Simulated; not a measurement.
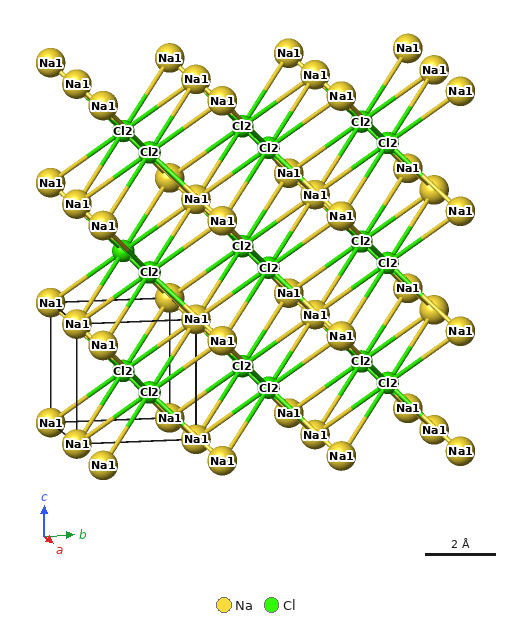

**Figure 1.** The structure (ball-and-stick view of the cell of the calculation, repeated 2 × 3 × 3, seen slightly off an axis; atoms are numbered from 1 in the order of the input). Near neighbours in the crystal (not all of them lie inside the picture): Na has 8 Cl at 3.04 Å; Cl has 8 Na at 3.04 Å.

## NaCl: a changed input and its effect

System: NaCl (2 atoms in the cell).
Method of run 1: DFT r2SCAN, scalar-relativistic, plane waves, PAW, no spin polarisation.

The structure derives from a Materials Project entry. Text and figures count atoms from 1; the logs count them from 0 in places.

**The input, run 1**
```yaml
crystal:
  lattice:
    - [3.5068533744, 0.0, 0.0]
    - [0.0, 3.5068533744, 0.0]
    - [0.0, 0.0, 3.5068533744]
  atoms:
    - { symbol: Na, position: [0.0, 0.0, 0.0] }
    - { symbol: Cl, position: [0.5, 0.5, 0.5] }
basis:
  ecutwfc: 500
  ecutrho_ratio: 4
kpoints:
  mp_grid: { grid: [6, 6, 6] }
hamiltonian:
  xc: r2scan
scf:
  occupations: { method: gaussian, width: 0.05 }
output:
  forces: true
  stress: true
  eigenvalues: true
```

Launched with:
```bash
dft run input.yaml --threads 1 --pin off --max-ram 2560MiB --backend cpu --events-out ev --progress --plain --runs-dir out
```

Hardware: 1 thread of Arm Neoverse N1, 98 GiB of memory available, shared host.

**Output, shortened to warnings, some set-up lines, iterations and results (run 1)**
```
Basis set: ecut = 500 eV, 1045 PW (Γ), exchange–correlation on 108×108×108 points (64 copies of the dense FFT grid, shifted against one another)
Symmetry: 48 space group operations
k-points: 20 of 216
Initial density: superposition of atomic densities (neutral atoms: chi_scale 0, normalization atom), corrected by the library's trained network
[...]
SCF iter   1: F=—  HF=-2575.991811 eV  |F-HF|=—  |Δ(HF+E_count)|=         —  Δρ=7.10e-3  dr2=9.99e-3  dr2_τ=1.55e-3  ethr=1.77e-3  ⟨swp⟩=6.2  Hψ=1416  notcnv=0
SCF iter   2: F=—  HF=-2576.001495 eV  |F-HF|=—  |Δ(HF+E_count)|=   9.68e-3  Δρ=2.00e-3  dr2=8.35e-4  dr2_τ=1.95e-4  ethr=6.24e-5  ⟨swp⟩=2.0  Hψ=640  notcnv=0
SCF iter   3: F=—  HF=-2576.001665 eV  |F-HF|=—  |Δ(HF+E_count)|=   1.71e-4  Δρ=5.94e-4  dr2=8.48e-5  dr2_τ=6.83e-6  ethr=5.22e-6  ⟨swp⟩=2.5  Hψ=404  notcnv=0
SCF iter   4: F=—  HF=-2576.001696 eV  |F-HF|=—  |Δ(HF+E_count)|=   3.07e-5  Δρ=1.71e-4  dr2=1.02e-5  dr2_τ=2.66e-6  ethr=5.30e-7  ⟨swp⟩=2.0  Hψ=320  notcnv=0
SCF iter   5: F=-2576.001695 eV  HF=-2576.001695 eV  |F-HF|=1.05e-8  |Δ(HF+E_count)|=   1.18e-6  Δρ=1.76e-5  dr2=7.37e-8  dr2_τ=1.57e-8  ethr=6.38e-8  ⟨swp⟩=2.0  Hψ=301  …
SCF iter   6: F=-2576.001695 eV  HF=-2576.001695 eV  |F-HF|=1.40e-8  |Δ(HF+E_count)|=   7.03e-8  Δρ=5.90e-6  dr2=1.94e-8  dr2_τ=1.41e-9  ethr=4.61e-10  ⟨swp⟩=2.5  Hψ=926  …
SCF 1 converged in 6 iterations: F = -2576.001695 eV  dr2 = 1.94e-8
SCF converged after 6 iterations
Free energy (F): -2576.001695 eV
Harris-Foulkes:  -2576.001695 eV  (|F-HF|=1.40e-8)
Internal energy: -2576.001695 eV  (E = F + TS)
E sigma→0 (E₀):  -2576.001695 eV
Fermi energy:    4.310135 eV
--- Per-component energies (eV) ---
  E_band       = -245.547483
  E_kinetic    = 282.410249
  E_local      = -1478.495368  (includes V_loc(G=0)·N_el)
  E_nonlocal   = 144.042326
  E_hartree    = 516.888578
  E_xc         = -141.632857
  E_vxc        = -191.178899  (∫ρ·V_xc dr)
  E_paw        = -934.328586  (= ΣΔE_a)
  E_vpaw       = -48.328490  (= ΣTr[D̂ρ^β])
  E_aug_tail   = 0.000023  (compensation charges beyond the density's cutoff)
  E_vtau       = 12.227582  (kinetic-family band-sum trace: ∫τ·v_τ [+ j·A + Jᵃ·Aᵃ] dr)
  E_ewald      = -964.723385
  E_core_change = -0.162674  (= ΣΔE_core)
  E_smearing   = -0.000000  (= −TS)
  E_closure    = -0.000000  (closes the sum)
  Σ components = -2576.001695   (vs F -2576.001695, Δ=0.00e0)
--- Forces (eV/Å), atoms counted from 1 ---
  atom   1  Na    -0.00000000    -0.00000000     0.00000000
  atom   2  Cl     0.00000000     0.00000000     0.00000000
  max |Σ_I F_I| component: 1.54e-30 eV/Å
--- Stress (GPa, compression-positive) ---
       -1.062588      -0.000000       0.000000
       -0.000000      -1.062588       0.000000
        0.000000       0.000000      -1.062588
  P = ⅓ Tr σ = -1.0626 GPa (-10.626 kbar)
```

The input of run 2 differs as follows (lines with − go, lines with + come):
```diff
-    - [3.5068533744, 0.0, 0.0]
-    - [0.0, 3.5068533744, 0.0]
-    - [0.0, 0.0, 3.5068533744]
+    - [3.1580513126, 0.0, 0.0]
+    - [0.0, 3.1580513126, 0.0]
+    - [0.0, 0.0, 3.1580513126]
```

Predict how the results change.

With the same functional and potentials, run 2 lies 181.8 meV per atom higher. The gap on the mesh goes from 4.77 to 5.88 eV. The pressure goes from −1.06 to 15.42 GPa. The volume per atom goes from 21.56 to 15.75 Å³. The number of SCF iterations is the same. The plane waves at Γ go from 1045 to 799.

**Output, shortened to warnings, some set-up lines, iterations and results (run 2)**
```
Basis set: ecut = 500 eV, 799 PW (Γ), exchange–correlation on 96×96×96 points (64 copies of the dense FFT grid, shifted against one another)
Symmetry: 48 space group operations
k-points: 20 of 216
Initial density: superposition of atomic densities (neutral atoms: chi_scale 0, normalization atom), corrected by the library's trained network
[...]
SCF iter   1: F=—  HF=-2575.613304 eV  |F-HF|=—  |Δ(HF+E_count)|=         —  Δρ=7.93e-3  dr2=8.64e-3  dr2_τ=5.02e-3  ethr=1.77e-3  ⟨swp⟩=7.7  Hψ=1471  notcnv=0
SCF iter   2: F=—  HF=-2575.637937 eV  |F-HF|=—  |Δ(HF+E_count)|=   2.46e-2  Δρ=2.40e-3  dr2=8.40e-4  dr2_τ=2.00e-4  ethr=5.40e-5  ⟨swp⟩=2.0  Hψ=640  notcnv=0
SCF iter   3: F=—  HF=-2575.637963 eV  |F-HF|=—  |Δ(HF+E_count)|=   2.66e-5  Δρ=8.87e-4  dr2=9.65e-5  dr2_τ=1.42e-5  ethr=5.25e-6  ⟨swp⟩=2.0  Hψ=400  notcnv=0
SCF iter   4: F=—  HF=-2575.638006 eV  |F-HF|=—  |Δ(HF+E_count)|=   4.28e-5  Δρ=1.27e-4  dr2=2.41e-6  dr2_τ=7.02e-7  ethr=6.03e-7  ⟨swp⟩=1.8  Hψ=356  notcnv=0
SCF iter   5: F=-2575.638007 eV  HF=-2575.638007 eV  |F-HF|=3.75e-8  |Δ(HF+E_count)|=   1.26e-6  Δρ=1.41e-5  dr2=1.78e-8  dr2_τ=6.53e-9  ethr=1.50e-8  ⟨swp⟩=2.2  Hψ=372  …
SCF iter   6: F=-2575.638007 eV  HF=-2575.638007 eV  |F-HF|=7.00e-11  |Δ(HF+E_count)|=   4.42e-8  Δρ=1.06e-6  dr2=2.43e-10  dr2_τ=6.47e-11  ethr=1.11e-10  ⟨swp⟩=1.6  Hψ=738  …
SCF 1 converged in 6 iterations: F = -2575.638007 eV  dr2 = 2.43e-10
SCF converged after 6 iterations
Free energy (F): -2575.638007 eV
Harris-Foulkes:  -2575.638007 eV  (|F-HF|=7.00e-11)
Internal energy: -2575.638007 eV  (E = F + TS)
E sigma→0 (E₀):  -2575.638007 eV
Fermi energy:    8.272245 eV
--- Per-component energies (eV) ---
  E_band       = -198.317005
  E_kinetic    = 287.377055
  E_local      = -1315.911038  (includes V_loc(G=0)·N_el)
  E_nonlocal   = 144.761433
  E_hartree    = 457.640890
  E_xc         = -143.719566
  E_vxc        = -193.466396  (∫ρ·V_xc dr)
  E_paw        = -934.348483  (= ΣΔE_a)
  E_vpaw       = -48.081001  (= ΣTr[D̂ρ^β])
  E_aug_tail   = 0.000022  (compensation charges beyond the density's cutoff)
  E_vtau       = 11.721263  (kinetic-family band-sum trace: ∫τ·v_τ [+ j·A + Jᵃ·Aᵃ] dr)
  E_ewald      = -1071.275646
  E_core_change = -0.162674  (= ΣΔE_core)
  E_smearing   = -0.000000  (= −TS)
  E_closure    = 0.000000  (closes the sum)
  Σ components = -2575.638007   (vs F -2575.638007, Δ=0.00e0)
--- Forces (eV/Å), atoms counted from 1 ---
  atom   1  Na    -0.00000000     0.00000000     0.00000000
  atom   2  Cl     0.00000000     0.00000000     0.00000000
  max |Σ_I F_I| component: 6.08e-31 eV/Å
--- Stress (GPa, compression-positive) ---
       15.420305      -0.000000      -0.000000
       -0.000000      15.420305       0.000000
        0.000000       0.000000      15.420305
  P = ⅓ Tr σ = 15.4203 GPa (154.203 kbar)
```

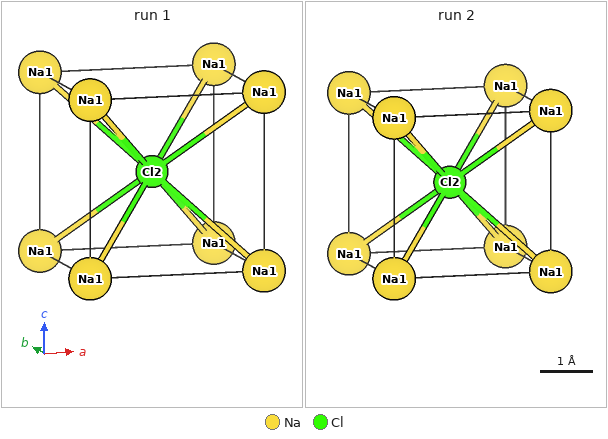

**Figure 2.** The two input geometries at one scale (ball-and-stick view of the cell of the calculation, seen slightly off an axis). The atoms keep their places relative to the cell (all moves are under 0.005 Å). The drawn cell changes as follows: a = b = c 3.507 → 3.158 Å (−9.9 %); the volume changes by −27.0 %. Among the contacts that change: Na1–Cl2 3.037 → 2.735 Å.

**The two runs side by side**

```tsv
quantity	run 1	run 2
outcome	converged	converged
free energy per atom (eV)	−1288.0008	−1287.8190
gap on the mesh (eV)	4.77	5.88
pressure (GPa)	−1.06	15.42
volume per atom (Å³)	21.56	15.75
largest force (eV/Å)	0.000	0.000
SCF iterations	6	6
irreducible k-points	20	20
plane waves at Γ	1045	799
wall time (shared host)	4 s	3 s
```

For run 2: The cell is under a pressure of 15.4 GPa at this level, so it is not at its equilibrium volume.
